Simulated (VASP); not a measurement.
# Lattice of Ba2CoWO6 across functionals and dispersion corrections, part 3 of 4

Aim: relax Ba2CoWO6 at several levels and hold each cell against experiment. The start is a cell from a database of measured crystal structures.

VASP 6.6.1, plane waves and PAW; the level of theory is named at each step.

Still holding for the runs below: Oxides and halides of Co are often magnetic insulators, and a metal at this level, without U or exact exchange, may be an artefact.

Still holding for the runs below: The cell holds one magnetic atom, so no antiferromagnetic order fits into it. Experiment finds antiferromagnetic order in this phase (below 14 K, arxiv:2408.08680), so this ferromagnetic run describes another state. The k-mesh is coarse for a metal.

So far. Step 2 (Relaxation with LDA): It ends with a largest force of 0.005 eV/Å and a pressure of 0.09 GPa. The volume lies -5.1 % from that of the database's start, which holds the thermal and zero-point expansion of its experiment. LDA is known to overbind. The conventional cell has a = 7.969 Å. Step 3 (Relaxation with PBEsol): It ends at 13.02 Å³/atom, -2.3 % from the start, with 0.09 GPa left. The conventional cell has a = 8.045 Å.

### Step 4. Relaxation with r2SCAN

This step: r2SCAN, spin-polarised from a ferromagnetic start (one magnetic atom a cell); plane waves and PAW (Ba_sv, Co, W, O) (VASP 6.6.1).

r2SCAN adds the kinetic-energy density, costs more than a GGA and is run with LASPH.

INCAR reads:

```
SYSTEM = Ba2CoWO6
PREC = Accurate
ENCUT = 560
EDIFF = 1E-06
NELM = 100
ISMEAR = -1
SIGMA = 0.05
LREAL = .FALSE.
ALGO = Normal
METAGGA = R2SCAN
LASPH = .TRUE.
NBANDS = 52
ISPIN = 2
MAGMOM = 0 0 2 0 0 0 0 0 0 0
LMAXMIX = 4
LORBIT = 11
LWAVE = .FALSE.
LCHARG = .FALSE.
KPAR = 8
IBRION = 2
NSW = 60
ISIF = 3
EDIFFG = -0.01
```

POSCAR reads:

```
Ba2CoWO6
1.0
    0.0000000000      4.0539950000      4.0539950000
    4.0539950000      0.0000000000      4.0539950000
    4.0539950000      4.0539950000      0.0000000000
Ba Co W O
2 1 1 6
Direct
    0.2500000000      0.2500000000      0.2500000000
    0.7500000000      0.7500000000      0.7500000000
    0.0000000000      0.0000000000      0.0000000000
    0.5000000000      0.5000000000      0.5000000000
    0.7375000000      0.2625000000      0.2625000000
    0.2625000000      0.7375000000      0.2625000000
    0.2625000000      0.7375000000      0.7375000000
    0.7375000000      0.2625000000      0.7375000000
    0.2625000000      0.2625000000      0.7375000000
    0.7375000000      0.7375000000      0.2625000000
```

KPOINTS reads:

```
Automatic mesh
0
Gamma
5 5 5
0 0 0
```

PAW data sets: Ba_sv, Co, W and O (PBE family, release 64).

Started as:

```bash
$ mpirun -np 8 vasp_std
```

The log of the run:

```text
[banner, memory and clock lines left out]
running    8 mpi-ranks, on    1 nodes
[...]
[... a notice as in an earlier step ...]

 [... a notice as in an earlier step ...]

 LDA part: xc-table for (None), standard interpolation
 POSCAR, INCAR and KPOINTS ok, starting setup
[...]
entering main loop
       N       E                     dE             d eps       ncg     rms          rms(c)
DAV:   1     0.562457812673E+03    0.56246E+03   -0.35751E+04  2080   0.146E+03
DAV:   2    -0.132984745403E+03   -0.69544E+03   -0.63869E+03  2300   0.381E+02
DAV:   3    -0.210316577437E+03   -0.77332E+02   -0.75043E+02  2476   0.141E+02
DAV:   4    -0.214251359419E+03   -0.39348E+01   -0.39012E+01  3016   0.279E+01
[...]
DAV:  14    -0.178852954054E+03   -0.86333E-04   -0.38522E-04  3088   0.165E-01    0.702E-02
DAV:  15    -0.178852939427E+03    0.14627E-04   -0.90375E-05  3072   0.799E-02    0.423E-02
DAV:  16    -0.178852938836E+03    0.59064E-06   -0.97729E-06  2608   0.179E-02
   1 F= -.17885294E+03 E0= -.17882791E+03  d E =-.178853E+03  mag=     2.9998
[... from here on, the cycles between the ionic steps are left out ...]
   2 F= -.17883244E+03 E0= -.17880747E+03  d E =0.204977E-01  mag=     3.0000
   3 F= -.17886838E+03 E0= -.17884337E+03  d E =-.154432E-01  mag=     3.0000
   4 F= -.17887137E+03 E0= -.17884657E+03  d E =-.298442E-02  mag=     3.0000
 trial-energy change:   -0.002984  1 .order   -0.002870   -0.005885    0.000146
 step:   0.8589(harm=  0.8568)  dis= 0.00440  next Energy=  -178.871368 (dE=-0.299E-02)
 reached required accuracy - stopping structural energy minimisation
```

Wall time 5.6 min (8 MPI ranks of Intel Xeon 6975P-C (Granite Rapids), shared host); peak memory 4.6 GiB; 39 min of CPU time.

Parts of OUTCAR (step 4):

```text
  Total        0.0173697      0.0173697      0.0173697      0.0000000     -0.0000000      0.0000000
  in kB        0.2090437      0.2090437      0.2090437      0.0000000     -0.0000000      0.0000000
  external PRESSURE =       0.2090437 kB  Pullay stress =       0.0000000 kB

 POSITION                                       TOTAL-FORCE (eV/Angst)
 -----------------------------------------------------------------------------------
      2.02635      2.02635      2.02635        -0.000000     -0.000000     -0.000000
      6.07906      6.07906      6.07906         0.000000     -0.000000      0.000000
      4.05270      4.05270      8.10541        -0.000000     -0.000000      0.000000
      4.05270      4.05270      4.05270        -0.000000     -0.000000      0.000000
      2.11423      4.05270      4.05270         0.001084     -0.000000      0.000000
      4.05270      2.11423      4.05270        -0.000000      0.001084      0.000000
      5.99118      4.05270      4.05270        -0.001084     -0.000000     -0.000000
      4.05270      5.99118      4.05270        -0.000000     -0.001084     -0.000000
      4.05270      4.05270      2.11423        -0.000000     -0.000000      0.001084
      4.05270      4.05270      5.99118        -0.000000     -0.000000     -0.001084
 -----------------------------------------------------------------------------------
    total drift:                                0.000000      0.000000      0.000000

  FREE ENERGIE OF THE ION-ELECTRON SYSTEM (eV)
  ---------------------------------------------------
  free  energy   TOTEN  =      -178.8713664298 eV

  energy  without entropy=     -178.8217825096  energy(sigma->0) =     -178.84657447

 magnetization (x)
# of ion       s       p       d       tot
------------------------------------------
    1       -0.000  -0.001  -0.004  -0.005
    2       -0.000  -0.001  -0.004  -0.005
    3        0.014   0.013   2.664   2.691
    4        0.010   0.017  -0.058  -0.031
    5        0.006   0.054   0.000   0.061
    6        0.006   0.054   0.000   0.061
    7        0.006   0.054   0.000   0.061
    8        0.006   0.054   0.000   0.061
    9        0.006   0.054   0.000   0.061
   10        0.006   0.054   0.000   0.061
--------------------------------------------------
tot          0.060   0.355   2.598   3.014

[... 2 parts as in an earlier step ...]

[... 2 further parts left out ...]
[key lines of the parts left out:]
E-fermi :   4.4931
```

Relaxation path:

```
step  energy less that of the first step (eV)  largest force (eV/Å)  pressure (GPa)  volume (Å³)
   1                                   0.0000                0.4725            1.23       133.25
   2                                   0.0205                0.5199           -3.60       135.23
   3                                  -0.0154                0.0648           -0.74       134.02
   4                                  -0.0184                0.0011            0.02       133.13
```

```
conventional cell, symmetrised  before  after  change
                         a (Å)   8.108  8.105  -0.0 %
                         b (Å)   8.108  8.105  -0.0 %
                         c (Å)   8.108  8.105  -0.0 %
              volume (Å³/atom)   13.33  13.31  -0.1 %
```

The atoms that moved most (Å, as changes of fractional coordinates times the final cell):

```
atom      dx      dy      dz  length
  O6   0.000  -0.013   0.000   0.013
  O5  -0.013   0.000   0.000   0.013
  O9   0.000   0.000  -0.013   0.013
  O8   0.000   0.013   0.000   0.013
 O10   0.000   0.000   0.013   0.013
  O7   0.013   0.000   0.000   0.013
```

Final coordinates:

```cif
data_structure
_symmetry_space_group_name_H-M 'P 1'
_symmetry_Int_Tables_number 1
_cell_length_a 5.7314
_cell_length_b 5.7314
_cell_length_c 5.7314
_cell_angle_alpha 60.000
_cell_angle_beta 60.000
_cell_angle_gamma 60.000
_cell_volume 133.13
loop_
_atom_site_label
_atom_site_type_symbol
_atom_site_fract_x
_atom_site_fract_y
_atom_site_fract_z
_atom_site_occupancy
Ba1 Ba 0.25000 0.25000 0.25000 1
Ba2 Ba 0.75000 0.75000 0.75000 1
Co3 Co 0.00000 0.00000 0.00000 1
W4 W 0.50000 0.50000 0.50000 1
O5 O 0.73916 0.26084 0.26084 1
O6 O 0.26084 0.73916 0.26084 1
O7 O 0.26084 0.73916 0.73916 1
O8 O 0.73916 0.26084 0.73916 1
O9 O 0.26084 0.26084 0.73916 1
O10 O 0.73916 0.73916 0.26084 1
```

It ends at 13.31 Å³/atom, -0.1 % from the start, with 0.02 GPa left. The conventional cell has a = 8.105 Å.

### Step 5. Relaxation with r2SCAN + rVV10

This step: r2SCAN with rVV10, spin-polarised from a ferromagnetic start (one magnetic atom a cell); plane waves and PAW (Ba_sv, Co, W, O) (VASP 6.6.1).

LUSE_VDW switches on a nonlocal correlation term for dispersion.

Changes to INCAR since step 4:

```diff
@@ -10,2 +10,6 @@
 METAGGA = R2SCAN
+LUSE_VDW = .TRUE.
+IVDW_NL = 2
+BPARAM = 11.95
+CPARAM = 0.0093
 LASPH = .TRUE.
```

POSCAR is that of step 4.

KPOINTS is that of step 4.

Started as:

```bash
$ mpirun -np 8 vasp_std
```

The log of the run:

```text
[banner, memory and clock lines left out]
running    8 mpi-ranks, on    1 nodes
[...]
[... a notice as in an earlier step ...]

|                                                                             |
|               ----> ADVICE to this user running VASP <----                  |
|                                                                             |
|     You have switched on vdW-DFT.                                           |
|     This routine was written and supplied by Jiri Klimes. We recommend      |
|     that you carefully read and cite the following publications:            |
|       J. Klimes, D.R. Bowler, A. Michelides                                 |
|          J. Phys.: Cond Matt. 22 022201 (2010)                              |
|       J. Klimes, D.R. Bowler, A. Michelides                                 |
|          Phys. Rev. B. 83, 195131 (2011)                                    |
|     and references therein.                                                 |
[...]
Total rVV10 correction in eV:      1.6790452    78.1016434
Total rVV10 correction in eV:      1.6790452    78.1016434
Total rVV10 correction in eV:      1.6790452    78.1016434
Total rVV10 correction in eV:      1.6790452    78.1016434
Total rVV10 correction in eV:      1.6790452    78.1016434
Total rVV10 correction in eV:      1.6790483    78.1016434
Total rVV10 correction in eV:      1.6790483    78.1016434
Total rVV10 correction in eV:      1.6790483    78.1016434
Total rVV10 correction in eV:      1.6790483    78.1016434
Total rVV10 correction in eV:      1.6790483    78.1016434
Total rVV10 correction in eV:      1.6790483    78.1016434
Total rVV10 correction in eV:      1.6790483    78.1016434
Total rVV10 correction in eV:      1.6790483    78.1016434
   1 F= -.17717097E+03 E0= -.17714603E+03  d E =-.177171E+03  mag=     3.0001
[... from here on, the cycles between the ionic steps are left out ...]
   2 F= -.17718246E+03 E0= -.17715795E+03  d E =-.114942E-01  mag=     3.0000
   3 F= -.17719277E+03 E0= -.17716807E+03  d E =-.218017E-01  mag=     3.0000
   4 F= -.17719678E+03 E0= -.17717254E+03  d E =-.400707E-02  mag=     3.0000
   5 F= -.17719916E+03 E0= -.17717476E+03  d E =-.639426E-02  mag=     3.0000
[...]
reached required accuracy - stopping structural energy minimisation
```

Elapsed: 15 min, on 8 MPI ranks; peak memory 7.7 GiB; 2 h of CPU time.

Parts of OUTCAR (step 5):

```text
  Total        0.0124160      0.0124160      0.0124160      0.0000000      0.0000000     -0.0000000
  in kB        0.1509019      0.1509019      0.1509019      0.0000000      0.0000000     -0.0000000
  external PRESSURE =       0.1509019 kB  Pullay stress =       0.0000000 kB

 POSITION                                       TOTAL-FORCE (eV/Angst)
 -----------------------------------------------------------------------------------
      2.01973      2.01973      2.01973        -0.000000     -0.000000      0.000000
      6.05918      6.05918      6.05918         0.000000      0.000000      0.000000
      0.00000      0.00000      0.00000        -0.000000      0.000000      0.000000
      4.03945      4.03945      4.03945        -0.000000      0.000000      0.000000
      2.10243      4.03945      4.03945         0.003646      0.000000      0.000000
      4.03945      2.10243      4.03945        -0.000000      0.003646      0.000000
      5.97647      4.03945      4.03945        -0.003646      0.000000      0.000000
      4.03945      5.97647      4.03945        -0.000000     -0.003646      0.000000
      4.03945      4.03945      2.10243        -0.000000      0.000000      0.003646
      4.03945      4.03945      5.97647        -0.000000      0.000000     -0.003646
 -----------------------------------------------------------------------------------
    total drift:                                0.000000      0.000000      0.000000

  FREE ENERGIE OF THE ION-ELECTRON SYSTEM (eV)
  ---------------------------------------------------
  free  energy   TOTEN  =      -177.1991634982 eV

  energy  without entropy=     -177.1503490708  energy(sigma->0) =     -177.17475628

 magnetization (x)
# of ion       s       p       d       tot
------------------------------------------
    1       -0.000  -0.001  -0.004  -0.005
    2       -0.000  -0.001  -0.004  -0.005
    3        0.014   0.013   2.666   2.692
    4        0.010   0.017  -0.062  -0.034
    5        0.006   0.055   0.000   0.061
    6        0.006   0.055   0.000   0.061
    7        0.006   0.055   0.000   0.061
    8        0.006   0.055   0.000   0.061
    9        0.006   0.055   0.000   0.061
   10        0.006   0.055   0.000   0.061
--------------------------------------------------
tot          0.061   0.359   2.595   3.015

[... 2 parts as in an earlier step ...]

[... 2 further parts left out ...]
[key lines of the parts left out:]
E-fermi :   4.5993
```

Step by step:

```
step  energy less that of the first step (eV)  largest force (eV/Å)  pressure (GPa)  volume (Å³)
   1                                   0.0000                0.5078           -0.06       133.25
   2                                  -0.0115                0.3488           -2.44       133.16
   3                                  -0.0218                0.0063           -1.47       133.20
   4                                  -0.0258                0.0033            0.94       131.02
   5                                  -0.0282                0.0036            0.02       131.82
```

```
conventional cell, symmetrised  before  after  change
                         a (Å)   8.108  8.079  -0.4 %
                         b (Å)   8.108  8.079  -0.4 %
                         c (Å)   8.108  8.079  -0.4 %
              volume (Å³/atom)   13.33  13.18  -1.1 %
```

The atoms that moved most (Å, as changes of fractional coordinates times the final cell):

```
atom      dx      dy      dz  length
  O6   0.000  -0.018   0.000   0.018
  O5  -0.018   0.000   0.000   0.018
  O9   0.000   0.000  -0.018   0.018
  O8   0.000   0.018   0.000   0.018
 O10   0.000   0.000   0.018   0.018
  O7   0.018   0.000   0.000   0.018
```

The relaxed structure:

```xyz
10
Lattice="0.0000 4.0395 4.0395 4.0395 0.0000 4.0395 4.0395 4.0395 0.0000" Properties=species:S:1:pos:R:3 pbc="T T T"
Ba    2.0197    2.0197    2.0197
Ba    6.0592    6.0592    6.0592
Co    0.0000    0.0000    0.0000
W     4.0395    4.0395    4.0395
O     2.1024    4.0395    4.0395
O     4.0395    2.1024    4.0395
O     5.9765    4.0395    4.0395
O     4.0395    5.9765    4.0395
O     4.0395    4.0395    2.1024
O     4.0395    4.0395    5.9765
```

It ends at 13.18 Å³/atom, -1.1 % from the start, with 0.02 GPa left. The conventional cell has a = 8.079 Å. Against plain r2SCAN, the dispersion term moves a by -0.3 %.

### Step 6. Relaxation with optB86b-vdW

This step: optB86b-vdW, spin-polarised from a ferromagnetic start (one magnetic atom a cell); plane waves and PAW (Ba_sv, Co, W, O) (VASP 6.6.1).

optB86b-vdW pairs nonlocal correlation with a less repulsive exchange of B86b form.

Changes to INCAR since step 5:

```diff
@@ -9,7 +9,7 @@
 ALGO = Normal
-METAGGA = R2SCAN
+GGA = MK
+AGGAC = 0
 LUSE_VDW = .TRUE.
-IVDW_NL = 2
-BPARAM = 11.95
-CPARAM = 0.0093
+PARAM1 = 0.1234
+PARAM2 = 1
 LASPH = .TRUE.
```

POSCAR is that of step 5.

KPOINTS is that of step 5.

Started as:

```bash
$ mpirun -np 8 vasp_std
```

The log of the run:

```text
[banner, memory and clock lines left out]
running    8 mpi-ranks, on    1 nodes
[...]
[... a notice as in an earlier step ...]

 [... a notice as in an earlier step ...]

 [... a notice as in an earlier step ...]

 LDA part: xc-table for (Slater+PW92), standard interpolation
 POSCAR, INCAR and KPOINTS ok, starting setup
[...]
entering main loop
       N       E                     dE             d eps       ncg     rms          rms(c)
DAV:   1     0.681809192417E+03    0.68181E+03   -0.34911E+04  2080   0.143E+03
DAV:   2     0.213890767115E+01   -0.67967E+03   -0.62494E+03  2324   0.372E+02
DAV:   3    -0.716543527811E+02   -0.73793E+02   -0.71563E+02  2460   0.136E+02
DAV:   4    -0.752235486239E+02   -0.35692E+01   -0.35434E+01  2952   0.268E+01
[...]
DAV:  36    -0.591580380865E+02   -0.26923E-05   -0.24279E-06  2016   0.131E-02    0.161E-02
DAV:  37    -0.591580397681E+02   -0.16816E-05   -0.15266E-06  1520   0.880E-03    0.786E-03
DAV:  38    -0.591580394626E+02    0.30552E-06   -0.10561E-06  1320   0.124E-02
   1 F= -.59158039E+02 E0= -.59133554E+02  d E =-.591580E+02  mag=     3.0023
[... from here on, the cycles between the ionic steps are left out ...]
   2 F= -.59105831E+02 E0= -.59081497E+02  d E =0.522084E-01  mag=     3.0000
   3 F= -.59211176E+02 E0= -.59186730E+02  d E =-.531367E-01  mag=     3.0000
   4 F= -.59222149E+02 E0= -.59198124E+02  d E =-.109724E-01  mag=     3.0000
 trial-energy change:   -0.010972  1 .order   -0.010899   -0.021991    0.000193
 step:   0.8733(harm=  0.8731)  dis= 0.00862  next Energy=   -59.222149 (dE=-0.110E-01)
 reached required accuracy - stopping structural energy minimisation
```

Run time: 14 min. Hardware: 8 MPI ranks; peak memory 8.5 GiB; 1.8 h of CPU time.

Parts of OUTCAR (step 6):

```text
  Total       -0.0001635     -0.0001635     -0.0001635      0.0000000      0.0000000      0.0000000
  in kB       -0.0019714     -0.0019714     -0.0019714      0.0000000      0.0000000      0.0000000
  external PRESSURE =      -0.0019714 kB  Pullay stress =       0.0000000 kB

 POSITION                                       TOTAL-FORCE (eV/Angst)
 -----------------------------------------------------------------------------------
      2.02509      2.02509      2.02509         0.000000      0.000000     -0.000000
      6.07527      6.07527      6.07527         0.000000      0.000000     -0.000000
      4.05018      4.05018     -0.00000         0.000000     -0.000000     -0.000000
      4.05018      4.05018      4.05018         0.000000     -0.000000     -0.000000
      2.10045      4.05018      4.05018         0.003735     -0.000000     -0.000000
      4.05018      2.10045      4.05018         0.000000      0.003735     -0.000000
      5.99991      4.05018      4.05018        -0.003735     -0.000000     -0.000000
      4.05018      5.99991      4.05018         0.000000     -0.003735     -0.000000
      4.05018      4.05018      2.10045         0.000000     -0.000000      0.003735
      4.05018      4.05018      5.99991         0.000000     -0.000000     -0.003735
 -----------------------------------------------------------------------------------
    total drift:                               -0.000000     -0.000000     -0.000000

  FREE ENERGIE OF THE ION-ELECTRON SYSTEM (eV)
  ---------------------------------------------------
  free  energy   TOTEN  =       -59.2221485360 eV

  energy  without entropy=      -59.1740987109  energy(sigma->0) =      -59.19812362

 magnetization (x)
# of ion       s       p       d       tot
------------------------------------------
    1       -0.000  -0.000  -0.004  -0.005
    2       -0.000  -0.000  -0.004  -0.005
    3        0.008   0.007   2.572   2.587
    4        0.012   0.023  -0.046  -0.011
    5        0.007   0.062   0.000   0.069
    6        0.007   0.062   0.000   0.069
    7        0.007   0.062   0.000   0.069
    8        0.007   0.062   0.000   0.069
    9        0.007   0.062   0.000   0.069
   10        0.007   0.062   0.000   0.069
--------------------------------------------------
tot          0.059   0.404   2.517   2.981

[... 2 parts as in an earlier step ...]

[... 2 further parts left out ...]
[key lines of the parts left out:]
E-fermi :   4.5693
```

Spin moment in the PAW sphere by atom:

```
atom  spin moment in the PAW sphere (μB)
 Ba1                               -0.01
 Ba2                               -0.01
 Co3                                2.59
  W4                               -0.01
  O5                                0.07
  O6                                0.07
  O7                                0.07
  O8                                0.07
  O9                                0.07
 O10                                0.07
```

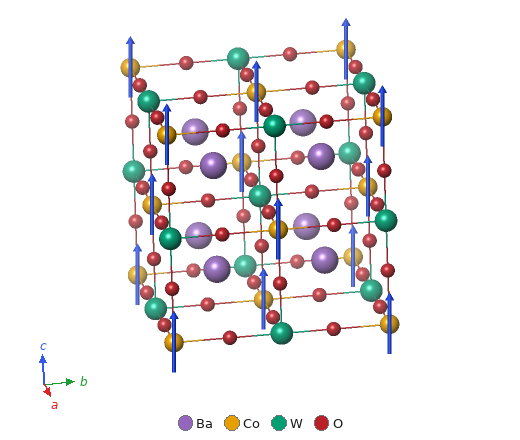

Spin moment in the PAW sphere as arrows, the longest 2.59 μB. Up and down stand for the sign. Arrows give size and sign along the axis of quantisation, drawn up and down the page. Some periodic images of atoms are drawn too.

It ends at 13.29 Å³/atom, -0.3 % from the start, with 0.00 GPa left. The conventional cell has a = 8.100 Å.

(Continued in part 4 of 4.)

[Lines on the potential files, build, host, timing and source positions are cut from VASP's logs without a mark.]

[Logs are printed without paths, hosts, clocks, repeated set-up lines and the standing remarks that a program may print on its own settings, such as how far it seeks lower states.]

[Hosts, paths, dates, database ids (printed as entryN), source tags and the programs' standing remarks are cut or masked in the printed files.]

[A measured line is paired with the nearest computed mode of its activity, which favours agreement.]

[In band tables of VASP the shares of atoms and orbitals are scaled to a sum of 1 inside the atoms' spheres.]
